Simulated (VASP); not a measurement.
## SrCl2: energy above the fitted minimum against volume, fitted and tested on a withheld row

System: SrCl2, 1 Sr and 2 Cl in the cell, space group Fm-3m. From the study “SrCl2 with r2SCAN: from relaxation to properties”.

Method: Birch-Murnaghan fit, r2SCAN; plane waves and PAW (VASP 6.6.1). Semilocal functionals usually underestimate gaps. Spin-orbit coupling is left out; it would split some degenerate bands. No search among competing phases was made, and a listed structure need not be the one stable at ambient conditions. All values are for a static lattice at zero temperature.

The table, with one value held back:

| volume (Å³/atom) | energy above the fitted minimum (eV/atom) |
| --- | --- |
| 26.805 | 0.01479 |
| 27.375 | 0.00660 |
| 27.945 | 0.00184 |
| 28.515 | 0.00002 |
| 29.086 | ? |
| 29.656 | 0.00432 |
| 30.226 | 0.00980 |

**Question.** Choose a law, fit it, and give the withheld energy above the fitted minimum (volume = 29.086 Å³/atom).

**Law.** Energy against volume follows the Birch–Murnaghan form, which is a polynomial in the Eulerian strain: third order, a cubic in t = (V/28.515)^(−2/3) − 1. In symbols, E = c0 + c1 t + c2 t² + c3 t³, with energy above the fitted minimum in eV/atom.

**Fit.** Least squares on 6 rows gives c0 = 4.1630e-5, c1 = 0.0280621, c2 = 7.55423 and c3 = 2.45808.

| volume (Å³/atom) | t | computed | fit | computed − fit |
| --- | --- | --- | --- | --- |
| 26.805 | 0.04209 | 0.01479 | 0.014789 | 0.000001 |
| 27.375 | 0.027573 | 0.00660 | 0.006610 | -0.000010 |
| 27.945 | 0.013552 | 0.00184 | 0.001816 | 0.000024 |
| 28.515 | 0 | 0.00002 | 0.000042 | -0.000022 |
| 29.656 | -0.025817 | 0.00432 | 0.004310 | 0.000010 |
| 30.226 | -0.038103 | 0.00980 | 0.009804 | -0.000004 |

The slope vanishes at t = -0.001859, so the minimum lies at V = 28.515 × (1 + t)^(−3/2) = 28.59 Å³/atom. There B = V d²E/dV² = (4/9)(1 + t)² (d²E/dt²) / V = 37.4 GPa.

**Prediction.** At volume = 29.086 Å³/atom, t = -0.013131, so the law predicts 0.000970 eV/atom. The computed value is 0.00092 eV/atom, 0.000050 below the prediction. The row lies between fitted rows, so this is an interpolation. The miss is 3.4 times the rms residual of the fit, 0.000015.

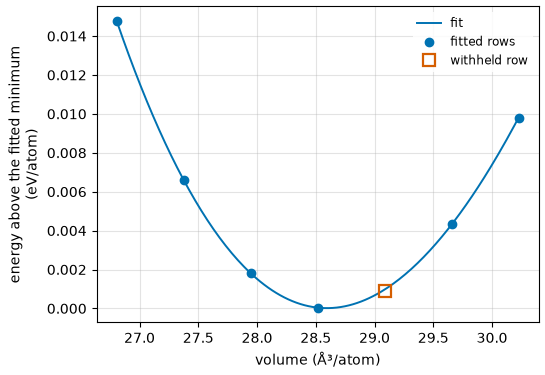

The rows, the fitted law and the withheld row.

Wall times in the study that this comes from, which may hold more runs than are used here (VASP, r2SCAN, SrCl2, 3 atoms, cutoff 400 eV), all on 2 MPI ranks of AMD EPYC 7R43 (Zen 3), shared host:

| run | k-mesh | runs | wall time |
| --- | --- | --- | --- |
| cell relaxation | 7×7×7 | 1 | 2.6 min |
| SCF | 7×7×7 | 8 | 65 s to 3.2 min each |
| SCF and bands | 7×7×7 | 1 | 7.4 min |
| SCF and DOS | 10×10×10 | 1 | 2.7 min |

[Hosts, paths, dates, database ids (printed as entryN), source tags and the programs' standing remarks are cut or masked in the printed files.]

[A measured line is paired with the nearest computed mode of its activity, which favours agreement.]

[In band tables of VASP the shares of atoms and orbitals are scaled to a sum of 1 inside the atoms' spheres.]
